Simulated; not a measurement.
# GaN (F-43m): Cl_N, q = 0, part 2 of 2

Wanted: the geometry of Cl_N at charge 0 in GaN (F-43m), and the states that it brings. We take a cell of 54 host atoms with 1 N taken out and 1 Cl put in.

Plane-wave PAW DFT, r2SCAN; relaxation and single points of a defect supercell.

So far: Starting point; Geometry, r2SCAN.

## 2. Geometry, r2SCAN (continued)

Level of this step: plane-wave PAW DFT, r2SCAN; relaxation of all atoms of a defect supercell; PAW set soft_1.

Step by step:

```csv
step,energy less that of the first step (eV),largest force component (eV/Å)
1,0.0000,6.8963
2,-5.0324,2.9013
3,-7.0863,0.6831
4,-7.3543,0.4347
5,-7.4288,0.2186
6,-7.4444,0.2081
7,-7.3514,0.6772
8,-7.4534,0.0272
9,-7.4537,0.0087
```

Relaxation step 7 was tried and not accepted.

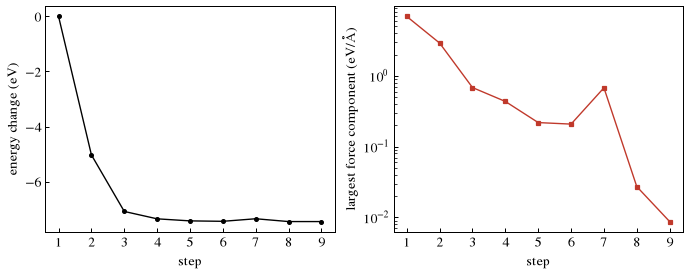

Energy and largest force along the relaxation.

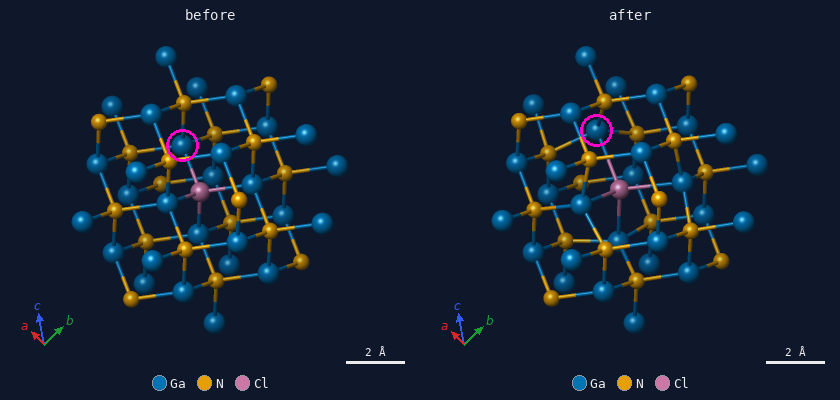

Before and after: the atoms that start within 5 Å of the centre. Ga29, which moves most, is ringed if it is among them.

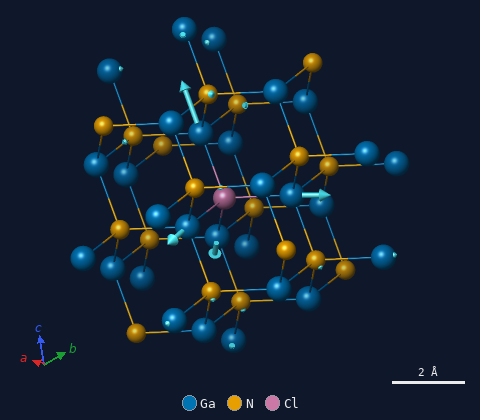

Displacements in the relaxation from the typed sites near the centre, exaggerated; the longest in the cell stands for 0.60 Å.

The atoms that moved most (Å, from the sites as typed, ahead of the random displacement):

```csv
atom,dx,dy,dz,length
Ga29,0.348,0.348,-0.349,0.604
Ga45,-0.229,0.210,0.228,0.385
Ga33,0.209,-0.227,0.226,0.382
Ga27,-0.221,-0.221,-0.203,0.373
N30,0.020,0.019,0.075,0.080
N12,0.021,-0.074,-0.020,0.079
N24,-0.074,0.021,-0.020,0.079
Cl28,0.038,0.038,-0.033,0.063
```

The largest force component ends at 0.0087 eV/Å, within the tolerance of 0.02 eV/Å. The energy fell by 7.45 eV, counted from the randomly displaced start.

Neighbours of Cl28 at the end:

```csv
atom,distance (Å)
Ga27,2.346
Ga33,2.350
Ga45,2.353
Ga29,2.489
N30,3.157
N24,3.162
N12,3.162
N46,3.199
N34,3.199
N40,3.203
N16,3.203
N22,3.205
N10,3.205
```

## 3. Single point

This run also reports how far each state near the gap is spread, and the spin density at the nuclei.

The input, q0_M2.point/input.yaml:

```yaml
crystal:
  checkpoint: "../q0_M2.relax.run"
  host: checkpoint
basis:
  ecutwfc: 500
  xc_grid: 2
hamiltonian:
  xc: r2scan
  pseudopotentials: { kind: paw, paw: { folder: soft_1 } }
kpoints:
  mp_grid: { grid: [2, 2, 2], shift: [0.5, 0.5, 0.5] }
magnetization:
  spin_polarized: true
  initial_magnetization: 2
  spin_locking: { lock_magnetization: hard }
scf:
  occupations: { method: fixed }
  max_iter: 100
output:
  forces: true
  eigenvalues: true
  charged_corrections:
    epsilon: 6.0
    static_epsilon: 10.56
    defect_position: [0.416667, 0.416667, 0.416667]
  eigenstates: { localisation: true }
  populations: true
  efg: {}
  band_densities: [{ bands: [v1, v1] }, { bands: [c1, c1] }]
  write_density: true
  write_potential: true
  volumetric_format: npy
checkpoint:
  read: "../q0_M2.relax.run"
  write: "../q0_M2.point.run"
  compress: false
  write_wavefunctions: false
  write_every: 100000
```

Started as:

```console
> dft run input.yaml --threads 4 --pin off --max-ram 15073MiB --backend cpu --events-out ev --progress --plain --runs-dir out
```

Numbers of over 12 decimals in the logs are rounded to 6 here.

The log of the run:

```text
[...]
crystal.checkpoint: the structure is that of <dir>, a `relax` run, at its step 9: its result, under r2scan at a charge of 0 e; 54 atoms read, 0 with a starting moment; crystal.structure_sha256 for this input is
[...]
Crystal: 54 atoms, lattice volume = 614.353 Å³
Basis set: ecut = 500 eV, 15593 PW (Γ), exchange–correlation on 144×144×144 points (8 copies of the dense FFT grid, shifted against one another)
Bands: 299, of which v1, the nominal top of the filled ones, is band 244 counted from 1 (243 counted from 0)
Symmetry: 1 space group operations
[...]
k-points: 4 of 8 (time reversal used)
[...]
Stability of the state it starts from, as read at its close in the collinear treatment: not read, because the mixer in use, unlike msr1, does not test its closes by its own steps (another_mixer); its run was given moments
Starting moments: Σ|m| = 2 μB on 54 of 54 sites; this step starts from the density that it was given
[...]
SCF iter   1: F=—  HF=-113455.076326 eV  |F-HF|=—  |Δ(HF+E_count)|=         —  Δρ=6.92e-7 (↑6.62e-7 ↓6.92e-7)  dr2=1.21e-8  dr2_τ=3.16e-11  dr2_m=2.64e-11  M=2.000 μB ∫|m|=2.094 μB  β_m=1.20  ethr=9.94e-12  ⟨swp⟩=3.1  Hψ=5881  notcnv=0
[...]
SCF iter   2: F=-113455.076326 eV  HF=-113455.076326 eV  |F-HF|=1.50e-8  |Δ(HF+E_count)|=   1.55e-8  Δρ=4.98e-7 (↑4.85e-7 ↓4.98e-7)  dr2=6.63e-9  dr2_τ=1.72e-11  dr2_m=4.41e-12  M=2.000 μB ∫|m|=2.094 μB  ethr=2.48e-12  ⟨swp⟩=7.0  Hψ=11500  notcnv=0
SCF 1 converged in 2 iterations: F = -113455.076326 eV  dr2 = 6.63e-9
[...]
this state was not tested for a lower state beside it, because the mixer in use, unlike msr1, does not test its closes by its own steps (another_mixer; see scf.mixing.algorithm and scf.lower_state_search)
SCF converged after 2 iterations
Magnetization: 2.0000 μB (245.0000 up, 243.0000 down)
Absolute magnetization: 2.0831 μB (∫|ρ↑−ρ↓|, with the PAW one-centre terms)
[...]
Per-site moments (μB) at R_I (Å): [(0.00400212, 0.795120), (0.057161, 0.795120), (0.00440212, 0.795221), [... 51 left out ...]
Free energy (F): -113455.076326 eV
[...]
Internal energy: -113455.076326 eV  (E = F + TS)
E sigma→0 (E₀):  -113455.076326 eV
Fermi energy:    12.903641 (↑ 13.370632, ↓ 9.547841) eV
[...]
--- Forces (eV/Å), atoms counted from 1 ---
  atom   1  Ga     0.00154204    -0.00027358     0.00323869
  atom   2  N      0.00083915    -0.00085084     0.00276301
  [... 7 atoms left out ...]
  atom  10  N      0.00249713    -0.00160344    -0.00142098
  [... 11 atoms left out ...]
  atom  22  N     -0.00064691     0.00350519    -0.00009555
  [... 4 atoms left out ...]
  atom  27  Ga     0.00183761     0.00314529    -0.00336157
  atom  28  Cl    -0.00835967     0.00207437     0.00240918
  atom  29  Ga     0.00019538     0.00039815     0.00099371
  [... 3 atoms left out ...]
  atom  33  Ga     0.00653583    -0.00052434     0.00275358
  atom  34  N     -0.00218212     0.00399792    -0.00196204
  [... 5 atoms left out ...]
  atom  40  N     -0.00057893    -0.00040627     0.00238985
  [... 4 atoms left out ...]
  atom  45  Ga     0.00874467    -0.00048055    -0.00781318
  atom  46  N     -0.00137698    -0.00055498    -0.00041090
  [... 8 atoms left out ...]
  max |Σ_I F_I| component: 3.10e-3 eV/Å
--- PAW observables at the nuclei: V_zz in 10²¹ V/m², potentials from the cell's mean, atoms counted from 1 ---
  [... 18 lines on atoms farther from the defect left out ...]
  atom  10  N  V_zz =    +1.129278   η = 0.3255   by run symmetry: allowed
            electrostatic potential = -518.055822 V   contact ρ = 1412.673190 e/Å³   contact ρ_s (e/Å³): all electrons +0.665304, valence +0.659476
  [... 22 lines on atoms farther from the defect left out ...]
  atom  22  N  V_zz =    +1.128053   η = 0.3227   by run symmetry: allowed
[...]
atom  27  Ga V_zz =   +20.171809   η = 0.0452   by run symmetry: allowed
[...]
atom  28  Cl V_zz =    -2.336293   η = 0.1328   by run symmetry: allowed
[...]
atom  29  Ga V_zz =   +10.496046   η = 0.0149   by run symmetry: allowed
[...]
atom  33  Ga V_zz =   +19.990428   η = 0.0513   by run symmetry: allowed
[...]
atom  34  N  V_zz =    +1.198697   η = 0.3740   by run symmetry: allowed
[...]
atom  40  N  V_zz =    +1.213748   η = 0.4154   by run symmetry: allowed
[...]
atom  45  Ga V_zz =   +20.030180   η = 0.0517   by run symmetry: allowed
[...]
atom  46  N  V_zz =    +1.206795   η = 0.3749   by run symmetry: allowed
[...]
--- Band table (eV; the first three rows and the last of 8) ---
[...]
[... further k-points left out ...]
--- Löwdin populations: 54 sites ---
  site symbol       q [e]    m [muB]
     0     Ga     12.1727     0.0182
     1      N      5.8087     0.0719
  [... 7 atoms left out ...]
     9      N      5.8107     0.0250
  [... 11 atoms left out ...]
    21      N      5.8107     0.0251
  [... 4 atoms left out ...]
    26     Ga     12.2144     0.0347
    27     Cl      6.9381     0.0037
    28     Ga     12.3522     0.2528
  [... 3 atoms left out ...]
    32     Ga     12.2195     0.0422
    33      N      5.8112     0.0275
  [... 5 atoms left out ...]
    39      N      5.8109     0.0279
  [... 4 atoms left out ...]
    44     Ga     12.2200     0.0432
    45      N      5.8111     0.0278
  [... 8 atoms left out ...]
  spilling = 0.001848 (of n_electrons = 488.000000)
--- Band densities, each state counted as filled ---
  window                                       electrons  max residual (eV)  cut levels
  bands: [v1, v1]                    1.000000 + 1.000000             5.2e-5           0
  bands: [c1, c1]                    1.000000 + 1.000000             7.6e-5           0
```

Wall time 2.3 min (4 threads of Intel Xeon Platinum 8259CL at 2.50GHz (Skylake/Cascade Lake), shared host); peak memory 4.8 GiB; 8.4 min of CPU time.

From eigenstates.tsv, first k-point; energies on the run's zero. The participation number counts the atoms that a state is spread over, of 54; bands count from 0.

```csv
spin,band,energy (eV),occupation,participation,largest share on,share
down,237,8.863,1.00,30.9,N2,0.06
down,238,8.916,1.00,27.0,N12,0.08
down,239,9.085,1.00,35.9,N30,0.05
down,240,9.090,1.00,34.3,N54,0.05
down,241,9.537,1.00,32.9,N4,0.05
down,242,9.548,1.00,31.9,N50,0.05
down,243,12.437,0.00,52.3,Ga29,0.03
down,244,13.676,0.00,23.0,Ga29,0.15
down,245,13.953,0.00,40.0,Ga45,0.06
down,246,14.093,0.00,34.7,Ga33,0.07
down,247,14.191,0.00,44.2,Ga27,0.06
up,239,9.028,1.00,36.2,N30,0.04
up,240,9.035,1.00,34.4,N54,0.05
up,241,9.483,1.00,32.3,N18,0.05
up,242,9.492,1.00,31.7,N6,0.05
up,243,12.023,1.00,27.7,Ga29,0.12
up,244,12.846,1.00,29.7,Ga29,0.12
up,245,13.722,0.00,36.0,Ga27,0.07
up,246,13.888,0.00,29.8,Ga33,0.08
up,247,14.048,0.00,40.2,Ga27,0.08
up,248,14.383,0.00,39.4,Cl28,0.06
up,249,14.553,0.00,46.7,Cl28,0.04
```

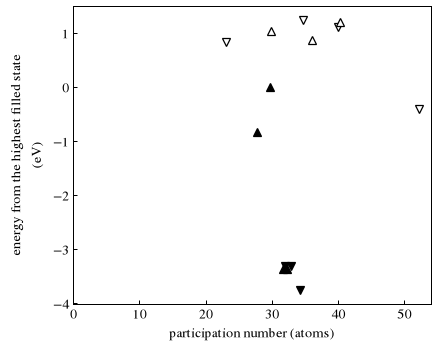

States next to the filling edge at the first k-point: energy against spread. Filled marks are occupied, open marks empty; triangles up and down are the spins.

Under r2SCAN at the first k-point of a 2×2×2 shifted mesh, the highest filled state is spin up, spread over 30 of 54 atoms, and the lowest empty one, 0.41 eV below it, is spin down, spread over 52 of 54 atoms.

Valence electrons by atom (Löwdin), nearest atoms first, with the excess over far atoms of the same element, which can also hold differences between inequivalent host sites (the log counts sites from 0):

```csv
atom,distance from the centre (Å),electrons,excess
Cl28,0.06,6.938,-
Ga27,2.32,12.214,0.029
Ga33,2.33,12.220,0.034
Ga45,2.33,12.220,0.035
Ga29,2.55,12.352,0.167
N22,3.20,5.811,0.000
N10,3.20,5.811,0.000
N46,3.20,5.811,0.001
```

The largest moments in the atoms' spheres: N30 0.07, N24 0.07, N12 0.07, N2 0.06, N8 0.06, N20 0.06 μB.

Isotropic hyperfine couplings from the contact spin densities (Fermi contact term with core polarisation, no dipolar part), the largest:

```csv
atom,isotope,distance from the centre (Å),contact spin density (e/Å³),A (MHz)
Ga29,69Ga,2.55,5.37,428.0
Ga45,69Ga,2.33,1.47,117.1
Ga33,69Ga,2.33,1.44,114.7
Ga27,69Ga,2.32,1.19,94.5
Ga51,69Ga,3.75,1.01,80.6
Ga49,69Ga,3.75,0.969,77.3
Ga39,69Ga,3.74,0.936,74.6
Ga15,69Ga,3.75,0.932,74.3
Ga43,69Ga,3.75,0.884,70.4
Ga31,69Ga,3.75,0.877,69.9
```

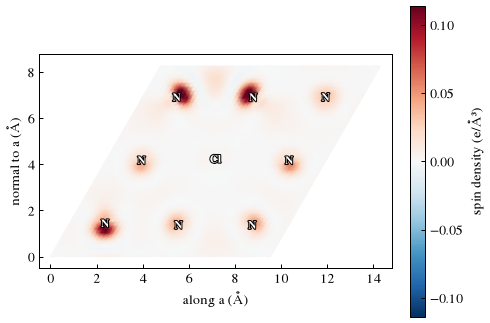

Spin density in the ac plane at fractional y = 0.417, through the centre, with atoms of N and Cl within 0.45 Å of it.

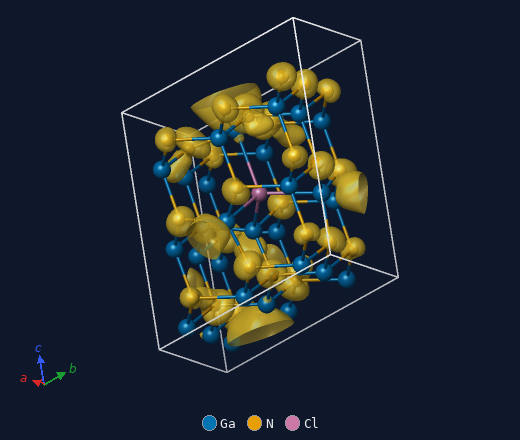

Surfaces of spin density = ±0.012 e/Å³, which hold about 50 % of the integral of its size. The two colours are the two signs.

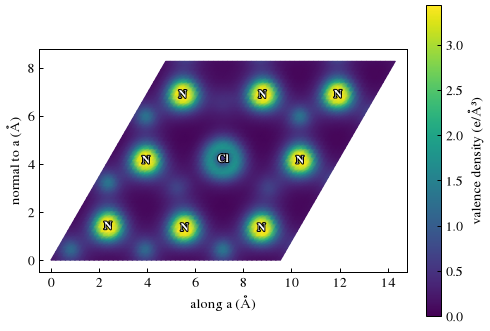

Valence density in the ac plane at fractional y = 0.417, through the centre, with atoms of N and Cl within 0.45 Å of it. It is the smooth field of the valence electrons, not physical close to the nuclei.

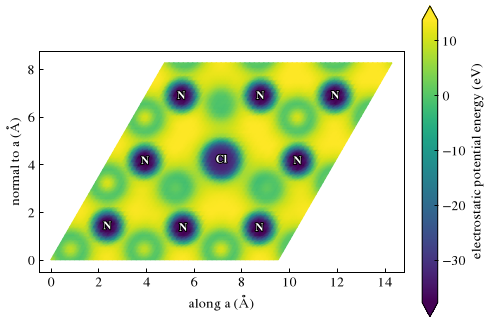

Electrostatic potential energy in the ac plane at fractional y = 0.417, through the centre, with atoms of N and Cl within 0.45 Å of it. With pseudopotentials it is smooth inside the atoms' cores, unlike the true potential.

From the caveats of place-levels on the r2SCAN run of this state at a 2×2×2 shifted mesh, each cut to its opening words:

- charge 0 (2 μB): its alignment with the host at atomic sites is doubtful: the mean over the far sites moves by -0.0994 eV from their farther parts to their nearer, more than [...]
- charge 0 (2 μB): its moments are held at its close (magnetization.spin_locking), by a field of 0.205 eV a Bohr magneton, and its energy and levels are of the state that this [...]
- charge 0 (2 μB): flagged: stability check not made

## 4. What came out

| Quantity | Value |
| --- | --- |
| charge | 0 |
| total moment | 2.00 μB, locked in the input |
| energy over the lowest state of this charge, uncorrected | 0.41 eV |
| energy gained in the first finished relaxation of this state as set up | 7.45 eV, from the randomly displaced start |
| largest displacement from the ideal sites | 0.60 Å |
| neighbours of Cl28 | Ga 2.35, Ga 2.35, Ga 2.35, Ga 2.49, N 3.16, N 3.16, N 3.16, N 3.20, N 3.20, N 3.20, N 3.20, N 3.20, N 3.21 Å |
| move of Cl28 off its site | 0.06 Å |
| highest filled state at the first k-point | spin up, spread over 30 of 54 atoms |
| lowest empty state at the first k-point | 0.41 eV below it, spin down, spread over 52 of 54 atoms |

**Reading.** At charge 0 the cell relaxes by 7.45 eV from its start (a figure that depends in part on that start) in its first finished relaxation; after the last one (r2SCAN) atoms stand up to 0.60 Å from the ideal sites; at the first k-point the highest filled state is spread over 30 of 54 atoms and the lowest empty one lies 0.41 eV below it. place-levels (r2SCAN) holds charge 0 at 0 μB (lowest) and 2 μB (0.41 eV over the lowest), and puts (+1/0) at 3.03 eV (with band filling) (no change of the lowest state) and (0/−1) at 2.70 eV (with band filling) (no change of the lowest state) above the valence top, with a gap of 2.17 eV. Another run of this charge, with another spin or start, lies 0.41 eV lower under r2SCAN at a 2×2×2 shifted mesh, so this is not the ground state. The energy fell by 7.454 eV from the randomly displaced start; against the sites as typed, Ga29 ends farthest off, by 0.60 Å. Under r2SCAN the spin or a carrier reads as spread out; as far as it is, those hyperfine couplings shrink as the cell grows and aren't those of a centre alone. Keep in mind: r2SCAN makes the gap too small and tends to spread out bound carriers.

[Logs are printed without paths, hosts, clocks, repeated set-up lines and the standing remarks that a program may print on its own settings, such as how far it seeks lower states.]

[Hosts, paths, dates, database ids (printed as entryN), source tags and the programs' standing remarks are cut or masked in the printed files.]

[A defect's name tells the site on which it was built; relaxed atoms can leave that site.]

[For some hosts the program warned that the k-mesh of the response run may be too coarse for force constants and the static dielectric constant; such warnings are not shown here.]
